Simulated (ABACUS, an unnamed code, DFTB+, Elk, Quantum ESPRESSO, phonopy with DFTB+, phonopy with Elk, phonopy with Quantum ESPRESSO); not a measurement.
# Sn (Fd-3m): zone-centre modes from displaced atoms

Wanted: relaxed cell and Γ modes of Sn (Fd-3m), from more than one program.

Program: the unnamed code. Level of theory: DFT PBE, scalar-relativistic, plane waves, PAW (first level). Results are calculated unless marked as measured.

The database entry behind the starting cell differs from later determinations by our own check (about 0.3 % short, nanocrystals), so it need not match the best structure at ambient conditions.

## Step 1: Set-up

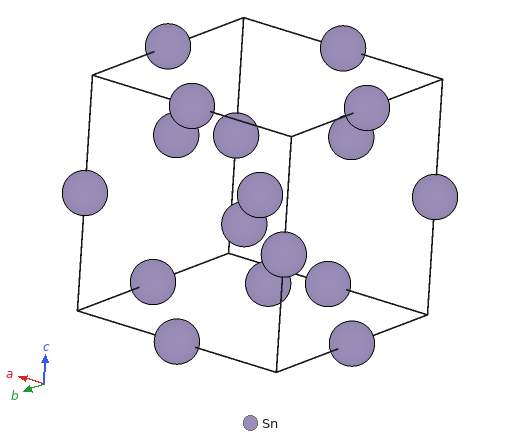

Start, viewed from a free direction; tin purple. This picture shows the conventional cell, with its axes. Some periodic images of atoms are drawn too.

Structure file:

```cif
data_structure
_symmetry_space_group_name_H-M 'P 1'
_symmetry_Int_Tables_number 1
_cell_length_a 4.5726
_cell_length_b 4.5726
_cell_length_c 4.5726
_cell_angle_alpha 60.000
_cell_angle_beta 60.000
_cell_angle_gamma 60.000
_cell_volume 67.61
loop_
_atom_site_label
_atom_site_type_symbol
_atom_site_fract_x
_atom_site_fract_y
_atom_site_fract_z
_atom_site_occupancy
Sn1 Sn 0.50000 0.50000 0.50000 1
Sn2 Sn 0.25000 0.25000 0.25000 1
```

## Step 2: A first look

A cheap run with smearing and empty bands tells whether the crystal has a gap, which sets the smearing width and the k meshes later on.

input.yaml reads:

```yaml
crystal:
  lattice:
    - [-3.2333428, 0.0, 3.2333428]
    - [0.0, 3.2333428, 3.2333428]
    - [-3.2333428, 3.2333428, 0.0]
  atoms:
    - { symbol: Sn, position: [0.5, 0.5, 0.5] }
    - { symbol: Sn, position: [0.25, 0.25, 0.25] }
kpoints:
  mp_grid: { grid: [6, 6, 6] }
hamiltonian:
  xc: pbe
scf:
  occupations: { method: gaussian, width: 0.1 }
output:
  forces: true
  stress: true
  eigenvalues: true
```

On the command line:

```console
dft run input.yaml --threads 2 --pin off --max-ram 5120MiB --backend cpu --events-out ev --progress --plain --runs-dir out
```

Numbers of over 12 decimals in the logs are rounded to 6 here.

Log:

```text
Engine: dft, x86_64-unknown-linux-gnu
Pseudopotentials: kind: paw
Pseudopotential: Sn, paw, valence charge 14, recommended cutoff 420 eV (normal), Sn.paw
Functional definition: PBE
  parameter kappa = 0.804
  parameter beta = 0.066725
  exchange = pbe_x(kappa = kappa, mu = beta*pi^2/3)
  correlation = pbe_c(beta = beta)
Crystal: 2 atoms, lattice volume = 67.606 Å³
Basis set: ecut = 420 eV, 1363 PW (Γ), exchange–correlation on 64×64×64 points (8 copies of the dense FFT grid, shifted against one another)
Bands: 18, of which v1, the nominal top of the filled ones, is band 14 counted from 1 (13 counted from 0)
Symmetry: 48 space group operations
Space group: Fd-3m (ITA 227), of the structure as read, at distance tolerance 4.1e-5 Å
k-points: 16 of 216
Non-local potential: Sn, projectors of the file, l = 0: 2, l = 1: 2, l = 2: 2, l = 3: 2
[...]
E_aug_tail   = -0.000001  (compensation charges beyond the density's cutoff)
  E_ewald      = -2351.022677
  E_smearing   = -0.001450  (= −TS)
  E_closure    = -0.000000  (closes the sum)
  Σ components = -12048.324633   (vs F -12048.324633, Δ=0.00e0)
--- Forces (eV/Å), atoms counted from 1 ---
  atom   1  Sn     0.00000000    -0.00000000     0.00000000
  atom   2  Sn    -0.00000000    -0.00000000     0.00000000
  max |Σ_I F_I| component: 1.62e-17 eV/Å
--- Stress (GPa, compression-positive) ---
        3.880614      -0.000000       0.000000
       -0.000000       3.880614      -0.000000
       -0.000000      -0.000000       3.880614
  P = ⅓ Tr σ = 3.8806 GPa (38.806 kbar)
--- Band table (eV; the first three rows and the last of 16) ---
  k-point 0: bands = [... 10 lower, -2.7046, 7.4125, 8.0577, 8.0577, 8.0577, 10.1313, 10.1313, 10.1313]
  k-point 1: bands = [... 10 lower, -2.4347, 5.1772, 7.6069, 7.6069, 8.5575, 10.7041, 10.7041, 11.3601]
  k-point 2: bands = [... 10 lower, -1.6928, 2.8322, 7.0456, 7.0456, 8.1594, 11.1923, 11.1923, 13.6494]
  k-point 15: bands = [... 10 lower, 0.4714, 0.4714, 5.0117, 5.0117, 10.2702, 10.2702, 13.3674, 13.3674]
[key lines of the parts left out:]
SCF converged after 6 iterations
Free energy (F): -12048.324633 eV
Fermi energy:    7.971252 eV
```

Elapsed: 0.76 s, on 2 threads of AMD EPYC 7R43, shared host; peak memory 0.33 GiB.

Numbers from this step:

- pressure: 3.881 GPa
- volume per atom: 33.80 Å³
- gap on the k-mesh: 0 eV

No gap opens on this mesh, so smearing is kept; the start stands at 3.9 GPa.

## Step 3: Relaxing the cell and atoms

Harmonic phonons need atoms free of forces, and the cell at zero pressure is wanted, so the reference level first brings cell and atoms to rest.

input.yaml, as its differences from that of step 2:

```diff
@@ -9,3 +9,3 @@
 kpoints:
-  mp_grid: { grid: [6, 6, 6] }
+  mp_grid: { grid: [12, 12, 12] }
 hamiltonian:
@@ -18 +18,6 @@
   eigenvalues: true
+relax:
+  adjacent_minimum: "off"
+  f_tol: 0.005
+  max_steps: 80
+  cell: { stress_tol: 0.05 }
```

Log:

```text
[...]
Crystal: 2 atoms, lattice volume = 67.606 Å³
Basis set: ecut = 420 eV, 1363 PW (Γ), exchange–correlation on 64×64×64 points (8 copies of the dense FFT grid, shifted against one another)
Bands: 18, of which v1, the nominal top of the filled ones, is band 14 counted from 1 (13 counted from 0)
Symmetry: 48 space group operations
[...]
k-points: 72 of 1728
[...]
SCF iter   1: F=—  HF=-12048.359814 eV  |F-HF|=—  |Δ(HF+E_count)|=         —  Δρ=6.95e-4  dr2=3.88e-4  ethr=1.77e-3  ⟨swp⟩=5.8  Hψ=6810  notcnv=0
[...]
SCF iter   7: F=-12048.358990 eV  HF=-12048.358990 eV  |F-HF|=8.35e-9  |Δ(HF+E_count)|=   2.82e-7  Δρ=5.23e-6  dr2=1.68e-8  ethr=3.57e-10  ⟨swp⟩=3.9  Hψ=5436  notcnv=0
SCF 1 converged in 7 iterations: F = -12048.358990 eV  dr2 = 1.68e-8
[...]
relax step   1: F+E_penalty+E_count = -12048.35898957 eV  Δ(F+E_penalty+E_count) = +0.000e0 eV  max|allowed force component| = 6.939e-18 eV/Å  Δτ_max = 0.0000 Å  P = +3.794 GPa  Ω = 67.606 Å³  (7 SCF iters, dr2 threshold 1.00e-7 eV, accepted)
[...]
relax step   2: F+E_penalty+E_count = -12048.40808754 eV  Δ(F+E_penalty+E_count) = -4.910e-2 eV  max|allowed force component| = 4.395e-17 eV/Å  Δτ_max = 0.0000 Å  P = -1.432 GPa  Ω = 77.107 Å³  energy of the carried Pulay correction = -1.600e-3 eV  (6 SCF iters, dr2 threshold 2.00e-7 eV, accepted)
[...]
relax step   4: F+E_penalty+E_count = -12048.42443675 eV  Δ(F+E_penalty+E_count) = -5.034e-4 eV  max|allowed force component| = 5.089e-17 eV/Å  Δτ_max = 0.0000 Å  P = +0.022 GPa  Ω = 73.674 Å³  energy of the carried Pulay correction = -1.047e-3 eV  (5 SCF iters, dr2 threshold 1.54e-7 eV, accepted)
[...]
relax step   5: F+E_penalty+E_count = -12048.42537873 eV  Δ(F+E_penalty+E_count) = -9.420e-4 eV  max|allowed force component| = 2.544e-17 eV/Å  Δτ_max = 0.0000 Å  P = +0.015 GPa  Ω = 73.674 Å³  stress off target by 1.52e-2 GPa  SCF on the basis re-selected at this cell (its energy is not comparable with the rows above)  (6 SCF iters)
basis re-selected at this cell: Δ(F+E_penalty+E_count) = -9.420e-4 eV, ΔP = -0.007 GPa vs the last step (what re-selecting the basis moved, of the pressure what is left beyond the Pulay correction that the steps carried, after the strain that the cell walked since its last selection, with what the two solves' SCF thresholds leave and, on support functions, any second-order correction that the steps lacked; it is no m [...]
SCF converged after 6 iterations
Free energy (F): -12048.425379 eV
[...]
Internal energy: -12048.424081 eV  (E = F + TS)
E sigma→0 (E₀):  -12048.424730 eV
Entropy (-TS):   -0.001298 eV (-0.649 meV/atom)
Fermi energy:    6.884232 eV
[...]
--- Stress (GPa, compression-positive) ---
        0.015191       0.000000       0.000000
        0.000000       0.015191       0.000000
       -0.000000       0.000000       0.015191
  P = ⅓ Tr σ = 0.0152 GPa (0.152 kbar)
--- Band table (eV; the first three rows and the last of 72) ---
  k-point 0: bands = [... 10 lower, -3.2141, 5.7617, 6.9938, 6.9938, 6.9938, 9.0553, 9.0553, 9.0553]
  k-point 1: bands = [... 10 lower, -3.1518, 5.1125, 6.8690, 6.8690, 7.2569, 9.2186, 9.2186, 9.2971]
  k-point 2: bands = [... 10 lower, -2.9680, 4.0200, 6.5977, 6.5977, 7.2912, 9.5725, 9.5725, 10.0639]
  k-point 71: bands = [... 10 lower, -0.3163, -0.3163, 4.1700, 4.1700, 10.1108, 10.1108, 10.9158, 10.9158]
--- Relaxed structure (4 steps of the walk, 4 accepted, 1 SCFs on fresh bases) ---
  F+E_penalty+E_count = -12048.42537873 eV   max|allowed force component| = 2.544e-17 eV/Å   (the final SCF, on the basis selected at the relaxed cell)
  cell:  # Å, volume = 73.6742 Å³
    - [-3.327325, 0, 3.327325]
    - [0, 3.327325, 3.327325]
    - [-3.327325, 3.327325, 0]
  atoms:
    - { symbol: Sn, position: [0.5, 0.5, 0.5] }
    - { symbol: Sn, position: [0.25, 0.25, 0.25] }
```

The job ended after 14 s (2 threads; peak memory 0.43 GiB; 26 s of CPU time).

Relaxation path:

```csv
step,energy less that of the first step (eV),largest force component (eV/Å),pressure (GPa),volume (Å³)
1,0.0000,0.0000,3.79,67.61
2,-0.0491,0.0000,-1.43,77.11
3,-0.0649,0.0000,-0.25,74.25
4,-0.0654,0.0000,0.02,73.67
5*,-0.0664,0.0000,0.02,73.67
```

Relaxation steps marked * repeat the geometry before them on a plane-wave basis chosen anew for their cell, so energy and pressure can jump there.

Forces are held to the 48 operations that the run works with; a distortion that breaks them can't arise in this run.

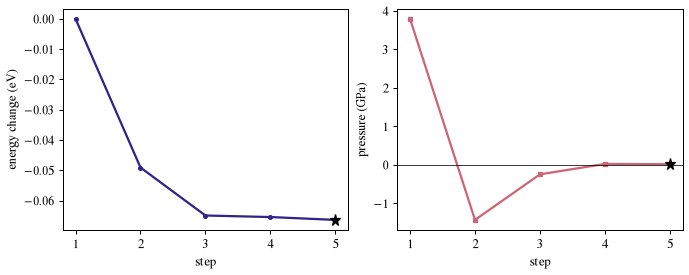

Energy and pressure along the relaxation. Stars mark steps on a basis chosen anew.

```csv
"conventional cell, symmetrised",before,after,change
a (Å),6.467,6.655,+2.9 %
b (Å),6.467,6.655,+2.9 %
c (Å),6.467,6.655,+2.9 %
volume (Å³/atom),33.80,36.84,+9.0 %
```

Final coordinates:

```cif
data_structure
_symmetry_space_group_name_H-M 'P 1'
_symmetry_Int_Tables_number 1
_cell_length_a 4.7055
_cell_length_b 4.7055
_cell_length_c 4.7055
_cell_angle_alpha 60.000
_cell_angle_beta 60.000
_cell_angle_gamma 60.000
_cell_volume 73.67
loop_
_atom_site_label
_atom_site_type_symbol
_atom_site_fract_x
_atom_site_fract_y
_atom_site_fract_z
_atom_site_occupancy
Sn1 Sn 0.50000 0.50000 0.50000 1
Sn2 Sn 0.25000 0.25000 0.25000 1
```

Worked out from the results:

```
pressure        : 0.01519 GPa
volume per atom : 36.84 Å³
```

## Step 4: Relaxing the cell and atoms

The search is taken up again from its last cell.

input.yaml, the sections that differ from step 3:

```yaml
crystal:
  lattice:
    - [-3.3273248818, 0.0, 3.3273248818]
    - [0.0, 3.3273248818, 3.3273248818]
    - [-3.3273248818, 3.3273248818, 0.0]
  atoms:
    - { symbol: Sn, position: [0.5, 0.5, 0.5] }
    - { symbol: Sn, position: [0.25, 0.25, 0.25] }
# kpoints, hamiltonian, scf, output, relax: as in step 3
```

Log:

```text
[...]
Crystal: 2 atoms, lattice volume = 73.674 Å³
Basis set: ecut = 420 eV, 1459 PW (Γ), exchange–correlation on 64×64×64 points (8 copies of the dense FFT grid, shifted against one another)
Bands: 18, of which v1, the nominal top of the filled ones, is band 14 counted from 1 (13 counted from 0)
Symmetry: 48 space group operations
[...]
k-points: 72 of 1728
[...]
SCF iter   1: F=—  HF=-12048.426136 eV  |F-HF|=—  |Δ(HF+E_count)|=         —  Δρ=8.46e-4  dr2=1.05e-3  ethr=1.77e-3  ⟨swp⟩=6.0  Hψ=6735  notcnv=0
[...]
SCF iter   7: F=-12048.425379 eV  HF=-12048.425379 eV  |F-HF|=1.18e-8  |Δ(HF+E_count)|=   1.81e-7  Δρ=2.73e-6  dr2=3.47e-9  ethr=3.57e-10  ⟨swp⟩=6.6  Hψ=6257  notcnv=0
SCF 1 converged in 7 iterations: F = -12048.425379 eV  dr2 = 3.47e-9
[...]
relax step   1: F+E_penalty+E_count = -12048.42537873 eV  Δ(F+E_penalty+E_count) = +0.000e0 eV  max|allowed force component| = 6.939e-18 eV/Å  Δτ_max = 0.0000 Å  P = +0.015 GPa  Ω = 73.674 Å³  (7 SCF iters, dr2 threshold 1.00e-7 eV, accepted)
[...]
eigensolver tolerance schedule: the retry pair's looser diagonalisation over-reported the residual by 19349.57 of it (diagonalisation noise at an unbounded share of the residual, at the tolerance the schedule requests for it); recorded, not acted on — ethr = c·dr2/N_el stays at c = 1.0e-1
[...]
SCF 2 converged in 5 iterations: F = -12048.425379 eV  dr2 = 3.03e-12
relax step   2: F+E_penalty+E_count = -12048.42537873 eV  Δ(F+E_penalty+E_count) = -3.154e-9 eV  max|allowed force component| = 4.626e-18 eV/Å  Δτ_max = 0.0000 Å  P = +0.015 GPa  Ω = 73.674 Å³  stress off target by 1.52e-2 GPa  SCF on the basis re-selected at this cell (its energy is not comparable with the rows above)  (5 SCF iters)
[...]
SCF converged after 5 iterations
Free energy (F): -12048.425379 eV
[...]
Internal energy: -12048.424081 eV  (E = F + TS)
E sigma→0 (E₀):  -12048.424730 eV
Entropy (-TS):   -0.001298 eV (-0.649 meV/atom)
Fermi energy:    6.884236 eV
[...]
--- Stress (GPa, compression-positive) ---
        0.015183      -0.000000       0.000000
        0.000000       0.015183      -0.000000
        0.000000       0.000000       0.015183
  P = ⅓ Tr σ = 0.0152 GPa (0.152 kbar)
--- Band table (eV; the first three rows and the last of 72) ---
  k-point 0: bands = [... 10 lower, -3.2141, 5.7617, 6.9938, 6.9938, 6.9938, 9.0553, 9.0553, 9.0553]
  k-point 1: bands = [... 10 lower, -3.1518, 5.1125, 6.8690, 6.8690, 7.2569, 9.2186, 9.2186, 9.2971]
  k-point 2: bands = [... 10 lower, -2.9680, 4.0200, 6.5978, 6.5978, 7.2912, 9.5725, 9.5725, 10.0639]
  k-point 71: bands = [... 10 lower, -0.3163, -0.3163, 4.1700, 4.1700, 10.1108, 10.1108, 10.9158, 10.9158]
--- Relaxed structure (1 steps of the walk, 1 accepted, 1 SCFs on fresh bases) ---
[...]
cell:  # Å, volume = 73.6742 Å³
    - [-3.3273248818, 0.0, 3.3273248818]
    - [0.0, 3.3273248818, 3.3273248818]
    - [-3.3273248818, 3.3273248818, 0.0]
  atoms:
    - { symbol: Sn, position: [0.500000, 0.500000, 0.500000] }
    - { symbol: Sn, position: [0.250000, 0.250000, 0.250000] }
```

The job ended after 6.9 s (2 threads; peak memory 0.43 GiB; 13 s of CPU time).

Little changed from the start: no atom moved by 0.005 Å and no cell edge by 0.1 %.

Worked out from the results:

```yaml
pressure: 0.01518 GPa
```

## Step 5: Tight relaxation

Linear response wants forces and stress near zero, so the relaxation is tightened. Mesh or smearing change with it, which can move the cell a little.

input.yaml, the sections that differ from step 4:

```yaml
scf:
  occupations: { method: methfessel_paxton, width: 0.15 }
relax:
  adjacent_minimum: "off"
  f_tol: 0.001
  max_steps: 60
  cell: { stress_tol: 0.01 }
# crystal, kpoints, hamiltonian, output: as in step 4
```

Log:

```text
[...]
Crystal: 2 atoms, lattice volume = 73.674 Å³
Basis set: ecut = 420 eV, 1459 PW (Γ), exchange–correlation on 64×64×64 points (8 copies of the dense FFT grid, shifted against one another)
Bands: 18, of which v1, the nominal top of the filled ones, is band 14 counted from 1 (13 counted from 0)
Symmetry: 48 space group operations
[...]
k-points: 72 of 1728
[...]
SCF iter   1: F=—  HF=-12048.425661 eV  |F-HF|=—  |Δ(HF+E_count)|=         —  Δρ=8.46e-4  dr2=1.05e-3  ethr=1.77e-3  ⟨swp⟩=5.4  Hψ=6486  notcnv=0
[...]
SCF iter   7: F=-12048.424903 eV  HF=-12048.424903 eV  |F-HF|=1.24e-8  |Δ(HF+E_count)|=   1.66e-7  S|Δr|=    0.00e0  Δρ=2.46e-6  dr2=2.90e-9  ethr=3.57e-10  ⟨swp⟩=6.6  Hψ=6364  notcnv=0
SCF 1 converged in 7 iterations: F = -12048.424903 eV  dr2 = 2.90e-9
[...]
relax step   1: F+E_penalty+E_count = -12048.42490329 eV  Δ(F+E_penalty+E_count) = +0.000e0 eV  max|allowed force component| = 4.626e-18 eV/Å  Δτ_max = 0.0000 Å  P = +0.013 GPa  Ω = 73.674 Å³  (7 SCF iters, dr2 threshold 1.00e-7 eV, accepted)
[...]
relax step   2: F+E_penalty+E_count = -12048.42489936 eV  Δ(F+E_penalty+E_count) = +3.929e-6 eV  max|allowed force component| = 1.616e-17 eV/Å  Δτ_max = 0.0000 Å  P = -0.004 GPa  Ω = 73.708 Å³  energy of the carried Pulay correction = -4.878e-6 eV  (5 SCF iters, dr2 threshold 3.99e-10 eV, accepted)
[...]
relax step   3: F+E_penalty+E_count = -12048.42490863 eV  Δ(F+E_penalty+E_count) = -9.275e-6 eV  max|allowed force component| = 1.616e-17 eV/Å  Δτ_max = 0.0000 Å  P = -0.004 GPa  Ω = 73.708 Å³  stress off target by 3.75e-3 GPa  SCF on the basis re-selected at this cell (its energy is not comparable with the rows above)  (7 SCF iters)
[...]
SCF converged after 7 iterations
Stability not checked: this state was not tested for a lower state beside it, because cold or Methfessel-Paxton smearing, or corrected tetrahedra, fill the levels in a way that the test cannot read (fill_not_monotonic; see scf.lower_state_search)
Free energy (F): -12048.424909 eV
[...]
Internal energy: -12048.424477 eV  (E = F + TS)
E sigma→0 (E₀):  -12048.424801 eV
Entropy (-TS):   -0.000431 eV (-0.216 meV/atom)
Fermi energy:    6.874467 eV
[...]
--- Stress (GPa, compression-positive) ---
       -0.003752      -0.000000       0.000000
       -0.000000      -0.003752       0.000000
        0.000000       0.000000      -0.003752
  P = ⅓ Tr σ = -0.0038 GPa (-0.038 kbar)
--- Band table (eV; the first three rows and the last of 72) ---
  k-point 0: bands = [... 10 lower, -3.2167, 5.7533, 6.9884, 6.9884, 6.9884, 9.0498, 9.0498, 9.0498]
  k-point 1: bands = [... 10 lower, -3.1544, 5.1054, 6.8637, 6.8637, 7.2507, 9.2130, 9.2130, 9.2913]
  k-point 2: bands = [... 10 lower, -2.9707, 4.0139, 6.5927, 6.5927, 7.2849, 9.5667, 9.5667, 10.0574]
  k-point 71: bands = [... 10 lower, -0.3204, -0.3204, 4.1664, 4.1664, 10.1040, 10.1040, 10.9102, 10.9102]
--- Relaxed structure (2 steps of the walk, 2 accepted, 1 SCFs on fresh bases) ---
[...]
cell:  # Å, volume = 73.7082 Å³
    - [-3.327836, 0, 3.327836]
    - [0, 3.327836, 3.327836]
    - [-3.327836, 3.327836, 0]
  atoms:
    - { symbol: Sn, position: [0.5, 0.5, 0.5] }
    - { symbol: Sn, position: [0.25, 0.25, 0.25] }
```

It took 9.8 s on 2 threads; peak memory 0.43 GiB.

Little changed from the start: no atom moved by 0.005 Å and no cell edge by 0.1 %.

Worked out from the results:

* pressure: -0.003752 GPa
* volume per atom: 36.85 Å³

The pressure is down to 0.004 GPa, small enough for phonons.

(Continued in part 2 of 3.)

[Host names and launcher messages were left out of these logs when they were recorded.]

[Logs are printed without paths, hosts, clocks, repeated set-up lines and the standing remarks that a program may print on its own settings, such as how far it seeks lower states.]

[Hosts, paths, dates, database ids (printed as entryN), source tags and the programs' standing remarks are cut or masked in the printed files.]

[This study's Quantum ESPRESSO runs used version 7.5.]
